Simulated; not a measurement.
# Run report: SiNH$_{6}$F, nudged elastic band

SiNH$_{6}$F, computed with RKS PBE0-D4/def2-SVP.

Figures and captions count atoms from 1; the log counts them from 0 in places.

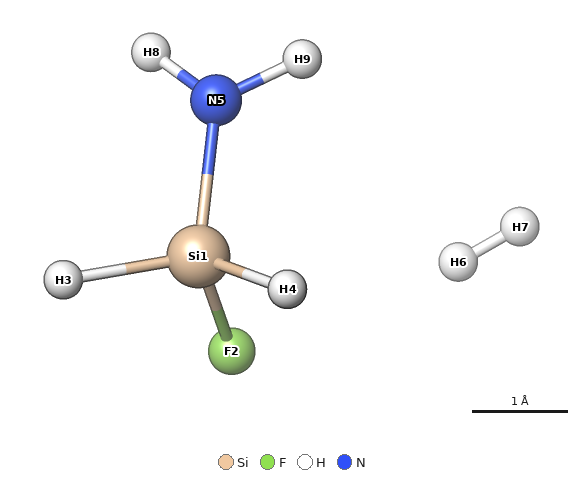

Fig. 1: The structure as given in the input (ball-and-stick view, seen at a tilt; atoms are numbered from 1 in the order of the input). Bond lengths as drawn: F–Si 1.61 Å, H–H 0.75 Å, H–N 1.01 Å, H–Si 1.48 Å and N–Si 1.70 Å.

## Results in brief

| quantity | value |
| --- | --- |
| outcome | converged |
| highest image above the start | 2.111 eV |
| highest image above the end | 0.982 eV |
| dipole moment (one image of the band) | 1.46 D |
| hardware | 2 threads of Arm Neoverse V2, 23 GiB of memory available, shared host |
| wall time | 2.7 min (CPU time 5.1 min) |
| peak memory | 0.4 GiB |

## The input
```yaml
crystal:
  periodic: [false, false, false]
  atoms:
    - {symbol: Si, position_ang: [0.167497, -0.773530, 0.772689]}
    - {symbol: F, position_ang: [1.004105, -1.206500, -0.528435]}
    - {symbol: H, position_ang: [-0.262525, -2.035218, 1.414194]}
    - {symbol: H, position_ang: [1.094619, 0.035212, 1.593545]}
    - {symbol: N, position_ang: [-1.211936, 0.154964, 0.443460]}
    - {symbol: H, position_ang: [1.213867, 1.112180, -1.929162]}
    - {symbol: H, position_ang: [1.208867, 1.845177, -2.072780]}
    - {symbol: H, position_ang: [-2.064100, -0.261658, 0.107355]}
    - {symbol: H, position_ang: [-1.150394, 1.129371, 0.199136]}
basis:
  gaussian: {orbitals: def2-SVP}
hamiltonian: {xc: pbe0, dispersion: d4}
neb:
  images: 5
  climbing: true
  max_iterations: 40
  initial_path: idpp
  final_atoms:
    - {symbol: Si, position_ang: [0.593576, 0.147326, 0.708012]}
    - {symbol: F, position_ang: [-0.115089, -0.817629, -2.380101]}
    - {symbol: H, position_ang: [1.165264, -1.165625, 1.090512]}
    - {symbol: H, position_ang: [0.984949, 1.213848, 1.660525]}
    - {symbol: N, position_ang: [-1.113364, 0.062827, 0.655351]}
    - {symbol: H, position_ang: [0.446098, -0.260089, -1.891111]}
    - {symbol: H, position_ang: [1.250354, 0.506143, -0.605609]}
    - {symbol: H, position_ang: [-1.557705, -0.596091, 0.034524]}
    - {symbol: H, position_ang: [-1.654084, 0.909292, 0.727899]}
```

Run as:
```bash
dft run in.yaml --threads 2 --pin off --events-out ev --progress --plain --max-ram 4352MiB
```

## What the program printed
```
Functional definition: PBE0
  name "PBE0"
  cite "Adamo & Barone, J. Chem. Phys. 110, 6158 (1999) doi:10.1063/1.478522"
  cite "Perdew, Burke & Ernzerhof, Phys. Rev. Lett. 77, 3865 (1996) doi:10.1103/PhysRevLett.77.3865"
  parent pbe
  parameter a = 0.25
  parameter kappa = 0.804
  parameter beta = 0.06672455060314922
  exchange = (1 - a)*pbe_x(kappa = kappa, mu = beta*pi^2/3) + a*exact_x
  correlation = pbe_c(beta = beta)
792 factors; integrals over basis functions are off by at most 4.2e-4 eV
mean field evaluation 1: about -12164.8154 eV, gradient 5.3e1 eV
mean field evaluation 2: about -12159.9172 eV, gradient 7.1e1 eV
mean field evaluation 4: about -12170.0525 eV, gradient 1.8e0 eV
mean field evaluation 8: about -12170.0654 eV, gradient 7.7e-2 eV
mean field -12170.06538771 eV, -447.2416538319 hartree, gradient 4.8e-6 eV, S^2 0.000000; 0 other end points of the search recorded, 0 dependent functions left out
the calculation of the forces begins
reference -12170.06541329 eV, -447.2416547718 hartree; 18, 18 occupied and 58, 58 virtual orbitals, 792 factors
794 factors; integrals over basis functions are off by at most 9.2e-4 eV
mean field evaluation 16: about -12163.4623 eV, gradient 5.5e1 eV
mean field -12168.93650861 eV, -447.2001682898 hartree, gradient 8.7e-6 eV, S^2 0.000000; 0 other end points of the search recorded, 0 dependent functions left out
[... from here on the field's lines of each further geometry are left out, up to the last ...]
WARN: NEB end point (image 0): max|allowed force component| = 8.308e-1 eV/Å (the criterion of neb.relax_end_points is 1.000e-2). That is over neb.f_tol: it is no minimum, so the barrier can be far off. Relax it first
WARN: NEB end point (image 6): max|allowed force component| = 2.917e-1 eV/Å (the criterion of neb.relax_end_points is 1.000e-2). That is over neb.f_tol: it is no minimum, so the barrier can be far off. Relax it first
NEB iter   1: max|band force component| = 4.324e0 eV/Å  barrier→ = 5.5433 eV  barrier← = 4.4143 eV  Δτ_max = 0.2000 Å  (172 SCF iters)
NEB iter   2: max|band force component| = 4.253e0 eV/Å  barrier→ = 4.3044 eV  barrier← = 3.1755 eV  Δτ_max = 0.2000 Å  (141 SCF iters)
NEB iter   3: max|band force component| = 7.215e0 eV/Å  barrier→ = 3.0299 eV  barrier← = 1.9009 eV  Δτ_max = 0.1009 Å  (138 SCF iters)
NEB iter   4: max|band force component| = 2.828e0 eV/Å  barrier→ = 2.7120 eV  barrier← = 1.5830 eV  Δτ_max = 0.2000 Å  (128 SCF iters)
NEB iter   5: max|band force component| = 2.119e0 eV/Å  barrier→ = 2.3532 eV  barrier← = 1.2242 eV  Δτ_max = 0.1017 Å  (131 SCF iters)
NEB iter   6: max|band force component| = 8.366e-1 eV/Å  barrier→ = 2.1681 eV  barrier← = 1.0391 eV  Δτ_max = 0.1139 Å  (122 SCF iters)
NEB iter   7: max|band force component| = 7.998e-1 eV/Å  barrier→ = 2.1560 eV  barrier← = 1.0270 eV  CI = image 4  Δτ_max = 0.2000 Å  (124 SCF iters)
NEB iter   8: max|band force component| = 1.378e0 eV/Å  barrier→ = 2.4462 eV  barrier← = 1.3172 eV  CI = image 4  Δτ_max = 0.0981 Å  (126 SCF iters)
NEB iter   9: max|band force component| = 4.798e-1 eV/Å  barrier→ = 2.3492 eV  barrier← = 1.2202 eV  CI = image 4  Δτ_max = 0.1951 Å  (126 SCF iters)
NEB iter  10: max|band force component| = 1.316e0 eV/Å  barrier→ = 2.3152 eV  barrier← = 1.1862 eV  CI = image 4  Δτ_max = 0.0994 Å  (124 SCF iters)
NEB iter  11: max|band force component| = 4.110e-1 eV/Å  barrier→ = 2.2757 eV  barrier← = 1.1467 eV  CI = image 4  Δτ_max = 0.1979 Å  (121 SCF iters)
NEB iter  12: max|band force component| = 2.916e-1 eV/Å  barrier→ = 2.1830 eV  barrier← = 1.0540 eV  CI = image 4  Δτ_max = 0.1987 Å  (132 SCF iters)
NEB iter  13: max|band force component| = 4.306e-1 eV/Å  barrier→ = 2.1367 eV  barrier← = 1.0077 eV  CI = image 4  Δτ_max = 0.1000 Å  (130 SCF iters)
NEB iter  14: max|band force component| = 4.104e-1 eV/Å  barrier→ = 2.1220 eV  barrier← = 0.9930 eV  CI = image 4  Δτ_max = 0.0997 Å  (121 SCF iters)
NEB iter  15: max|band force component| = 3.041e-1 eV/Å  barrier→ = 2.1175 eV  barrier← = 0.9885 eV  CI = image 4  Δτ_max = 0.0996 Å  (122 SCF iters)
NEB iter  16: max|band force component| = 1.928e-1 eV/Å  barrier→ = 2.1163 eV  barrier← = 0.9874 eV  CI = image 4  Δτ_max = 0.0995 Å  (122 SCF iters)
NEB iter  17: max|band force component| = 6.625e-1 eV/Å  barrier→ = 2.1132 eV  barrier← = 0.9843 eV  CI = image 4  Δτ_max = 0.0499 Å  (121 SCF iters)
NEB iter  18: max|band force component| = 2.470e-1 eV/Å  barrier→ = 2.1120 eV  barrier← = 0.9830 eV  CI = image 4  Δτ_max = 0.0550 Å  (118 SCF iters)
NEB iter  19: max|band force component| = 1.773e-1 eV/Å  barrier→ = 2.1115 eV  barrier← = 0.9825 eV  CI = image 4  Δτ_max = 0.0682 Å  (123 SCF iters)
NEB iter  20: max|band force component| = 9.104e-2 eV/Å  barrier→ = 2.1114 eV  barrier← = 0.9824 eV  CI = image 4  Δτ_max = 0.0980 Å  (118 SCF iters)
NEB iter  21: max|band force component| = 9.045e-1 eV/Å  barrier→ = 2.1113 eV  barrier← = 0.9823 eV  CI = image 4  Δτ_max = 0.0501 Å  (120 SCF iters)
NEB iter  22: max|band force component| = 1.721e-1 eV/Å  barrier→ = 2.1113 eV  barrier← = 0.9823 eV  CI = image 4  Δτ_max = 0.0327 Å  (110 SCF iters)
NEB iter  23: max|band force component| = 5.719e-2 eV/Å  barrier→ = 2.1113 eV  barrier← = 0.9823 eV  CI = image 4  Δτ_max = 0.0971 Å  (110 SCF iters)
NEB iter  24: max|band force component| = 7.891e-1 eV/Å  barrier→ = 2.1113 eV  barrier← = 0.9823 eV  CI = image 4  Δτ_max = 0.0500 Å  (105 SCF iters)
NEB iter  25: max|band force component| = 6.090e-2 eV/Å  barrier→ = 2.1113 eV  barrier← = 0.9823 eV  CI = image 4  Δτ_max = 0.0758 Å  (103 SCF iters)
NEB iter  26: max|band force component| = 1.789e-1 eV/Å  barrier→ = 2.1113 eV  barrier← = 0.9823 eV  CI = image 4  Δτ_max = 0.0373 Å  (100 SCF iters)
NEB iter  27: max|band force component| = 3.808e-1 eV/Å  barrier→ = 2.1113 eV  barrier← = 0.9823 eV  CI = image 4  Δτ_max = 0.0190 Å  (99 SCF iters)
the calculation of the forces begins
reference -12168.94423392 eV, -447.2004521899 hartree; 18, 18 occupied and 58, 58 virtual orbitals, 796 factors
these checks for a lower state are left out or cut short: stability, starts, cluster_reference, orbital_swaps, neighbouring_geometries, increment
795 factors; integrals over basis functions are off by at most 9.5e-4 eV
mean field -12168.94667165 eV, -447.2005417748 hartree, gradient 2.9e-6 eV, S^2 0.000000; 0 other end points of the search recorded, 0 dependent functions left out
the calculation of the forces begins
reference -12168.94669461 eV, -447.2005426187 hartree; 18, 18 occupied and 58, 58 virtual orbitals, 795 factors
NEB iter  28: max|band force component| = 3.785e-2 eV/Å  barrier→ = 2.1113 eV  barrier← = 0.9823 eV  CI = image 4  Δτ_max = 0.0000 Å  (907 SCF iters)
```

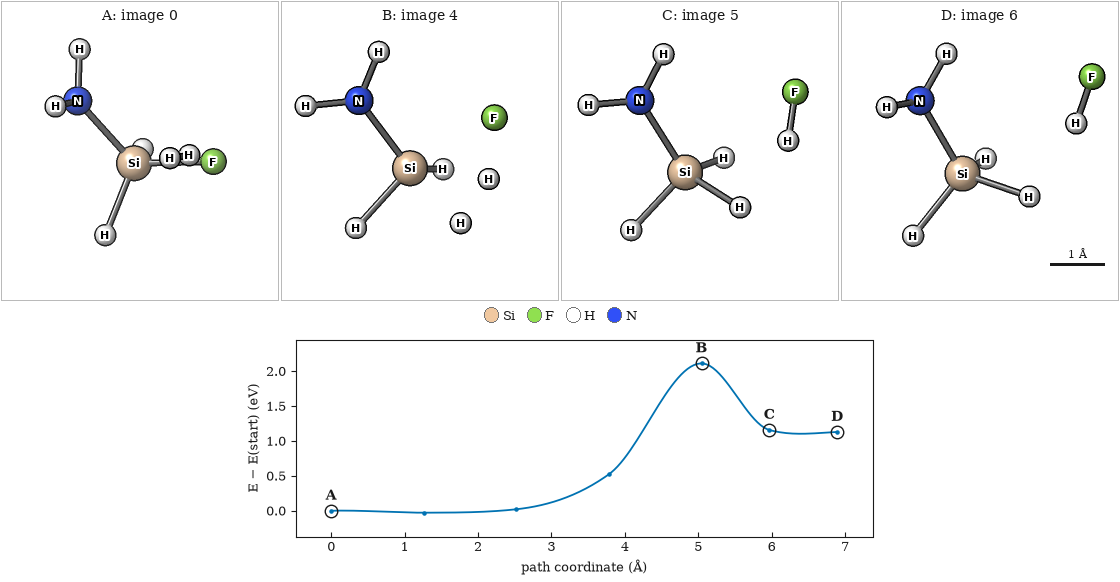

Fig. 2: Images of the last band (counted from 0; ball-and-stick, seen at a tilt) above the energy along the path; the line is a cubic interpolation that uses the forces. The highest image is number 4, 2.111 eV above the start and 0.982 eV above the end (the climbing image); the end lies 1.129 eV above the start. The path is 6.89 Å long. The band converged in 28 iterations. The end points carry forces over 0.1 eV/Å, so they aren't fully relaxed minima and the barriers are approximate.

```
WARN: NEB end point (image 0): the path dips 0.027894 eV below it before the top, so the barrier from the dip is that much higher. The path crosses a lower well, or the end point is a saddle point, which neb.relax_end_points tests for
Total energy: -12168.05005606 eV, -447.1675917595 hartree
Atom 0 at     0.318839    -0.109321     0.413305 Å, force     0.000207     0.000235     0.000085 eV/Å
Atom 1 at     0.108985    -1.183272    -1.203288 Å, force    -0.000085    -0.000053    -0.000115 eV/Å
Atom 2 at     0.599132    -1.361432     1.163200 Å, force     0.000020     0.000031     0.000019 eV/Å
Atom 3 at     0.914969     0.988496     1.252527 Å, force    -0.000051    -0.000040    -0.000031 eV/Å
Atom 4 at    -1.230060     0.534936     0.120720 Å, force    -0.000201    -0.000352    -0.000292 eV/Å
Atom 5 at     1.105669    -0.500460    -1.163193 Å, force     0.000054     0.000082     0.000124 eV/Å
Atom 6 at     1.639337     0.145726    -0.661336 Å, force    -0.000052    -0.000087     0.000029 eV/Å
Atom 7 at    -1.905054     0.108358    -0.500001 Å, force    -0.000067     0.000164     0.000089 eV/Å
Atom 8 at    -1.551816     1.376968     0.578067 Å, force     0.000174     0.000020     0.000093 eV/Å
Dipole moment:    -0.159857     0.257736     0.023336 e Å
```

## The last band as extended XYZ (Å, eV, eV/Å)
```
9
Properties=species:S:1:pos:R:3:forces:R:3 image=0 energy=-12170.16135
Si    0.1675   -0.7735    0.7727   -0.2198   0.1025   0.7194
F     1.0041   -1.2065   -0.5284    0.4961  -0.2314  -0.8308
H    -0.2625   -2.0352    1.4142   -0.0461  -0.1177   0.0795
H     1.0946    0.0352    1.5935    0.0875   0.0718   0.1065
N    -1.2119    0.1550    0.4435   -0.0605   0.0190   0.0961
H     1.2139    1.1122   -1.9292   -0.0021  -0.5336   0.1219
H     1.2089    1.8452   -2.0728   -0.0032   0.5075  -0.1051
H    -2.0641   -0.2617    0.1074   -0.2677  -0.1216  -0.1078
H    -1.1504    1.1294    0.1991    0.0160   0.3036  -0.0797
9
Properties=species:S:1:pos:R:3:forces:R:3 image=1 energy=-12170.18924
Si    0.0332   -0.6139    0.7298   -0.0010  -0.0015   0.0008
F     0.7452   -0.9911   -0.6943    0.0012   0.0010   0.0010
H    -0.1634   -1.9068    1.4348   -0.0011  -0.0006  -0.0002
H     0.9682    0.3141    1.4172   -0.0002  -0.0010   0.0019
N    -1.4829    0.1535    0.5720    0.0008   0.0031  -0.0009
H     1.7512    0.8146   -1.8999    0.0000   0.0005  -0.0009
H     2.0202    1.4704   -2.1787   -0.0003   0.0002  -0.0020
H    -2.3148   -0.3673    0.3200    0.0010  -0.0013   0.0001
H    -1.5570    1.1266    0.2993   -0.0004  -0.0006   0.0002
9
Properties=species:S:1:pos:R:3:forces:R:3 image=2 energy=-12170.14012
Si   -0.0255   -0.4561    0.5382   -0.0161  -0.0145   0.0106
F     0.3933   -1.0539   -0.9265    0.0194   0.0040   0.0105
H     0.0733   -1.6275    1.4452   -0.0565  -0.0208   0.0152
H     0.9235    0.6317    0.8933   -0.0010  -0.0264  -0.0007
N    -1.5899    0.2267    0.5448   -0.0154   0.0020   0.0177
H     1.9505    0.3789   -1.6204    0.0400   0.0308  -0.0171
H     2.4009    0.9849   -1.5272    0.0541   0.0377  -0.0560
H    -2.4109   -0.3021    0.2756   -0.0301  -0.0195   0.0658
H    -1.7151    1.2174    0.3771    0.0055   0.0068  -0.0459
9
Properties=species:S:1:pos:R:3:forces:R:3 image=3 energy=-12169.63817
Si    0.0632   -0.3322    0.4670   -0.1754  -0.1555   0.0424
F     0.1840   -1.1333   -0.9674    0.0087   0.0002   0.1839
H     0.3507   -1.4570    1.3929   -0.2365  -0.0683   0.1876
H     0.9558    0.7883    0.9090    0.0621  -0.1473  -0.2467
N    -1.4686    0.3875    0.3133   -0.1477  -0.0408   0.1084
H     1.6908   -0.0553   -1.4105    0.3807   0.2232  -0.1484
H     2.0566    0.4782   -1.0093    0.2953   0.1378  -0.2253
H    -2.1438    0.0082   -0.3375   -0.1523   0.0068   0.0949
H    -1.6888    1.3157    0.6424   -0.0350   0.0438   0.0033
9
Properties=species:S:1:pos:R:3:forces:R:3 image=4 energy=-12168.05003
Si    0.3188   -0.1093    0.4133    0.0002   0.0002   0.0001
F     0.1090   -1.1833   -1.2033   -0.0001  -0.0001  -0.0001
H     0.5991   -1.3614    1.1632    0.0000   0.0000   0.0000
H     0.9150    0.9885    1.2525   -0.0001   0.0000   0.0000
N    -1.2301    0.5349    0.1207   -0.0002  -0.0004  -0.0003
H     1.1057   -0.5005   -1.1632    0.0001   0.0001   0.0001
H     1.6393    0.1457   -0.6613   -0.0001  -0.0001   0.0000
H    -1.9051    0.1084   -0.5000   -0.0001   0.0002   0.0001
H    -1.5518    1.3770    0.5781    0.0002   0.0000   0.0001
9
Properties=species:S:1:pos:R:3:forces:R:3 image=5 energy=-12169.00358
Si    0.4595    0.1058    0.6186    0.0778   0.0956   0.0952
F     0.0819   -1.3773   -1.6274    0.0163  -0.0685  -0.1620
H     0.6089   -1.2653    1.1849    0.0021   0.0324   0.0064
H     0.9353    1.1309    1.5835   -0.0078   0.0571   0.1549
N    -1.1458    0.5403    0.2063   -0.0065   0.0170   0.0020
H     0.8128   -0.8114   -1.4679   -0.1225  -0.1108  -0.1291
H     1.4903    0.1954   -0.5052   -0.0734   0.0145   0.0559
H    -1.7045    0.0541   -0.4835    0.0951  -0.0423   0.0021
H    -1.5384    1.4274    0.4907    0.0188   0.0051  -0.0253
9
Properties=species:S:1:pos:R:3:forces:R:3 image=6 energy=-12169.03235
Si    0.5196    0.0906    0.7727    0.1582  -0.0829  -0.0533
F    -0.1729   -1.2890   -2.1576    0.0179   0.0675   0.1662
H     0.4615   -1.1983    1.5023    0.0046  -0.1395   0.0647
H     1.2026    1.1396    1.5671    0.0734   0.1011   0.0888
N    -1.0567    0.6337    0.3935   -0.1150  -0.0075   0.1433
H     0.5085   -0.8748   -1.6790   -0.0094  -0.0170  -0.0764
H     1.4069   -0.1631   -0.4248    0.0922  -0.0363  -0.0852
H    -1.6588    0.0524   -0.1693   -0.1662  -0.1770  -0.1864
H    -1.2108    1.6089    0.1952   -0.0558   0.2917  -0.0617
```

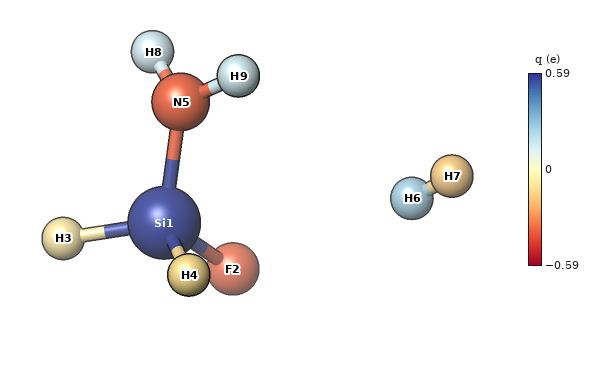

Fig. 3: Mulliken charges, as the colour of each atom (ball-and-stick view, seen at a tilt; atoms are numbered from 1 in the order of the input). By element: Si +0.56, F −0.38, H −0.17 to +0.27 and N −0.38 e.
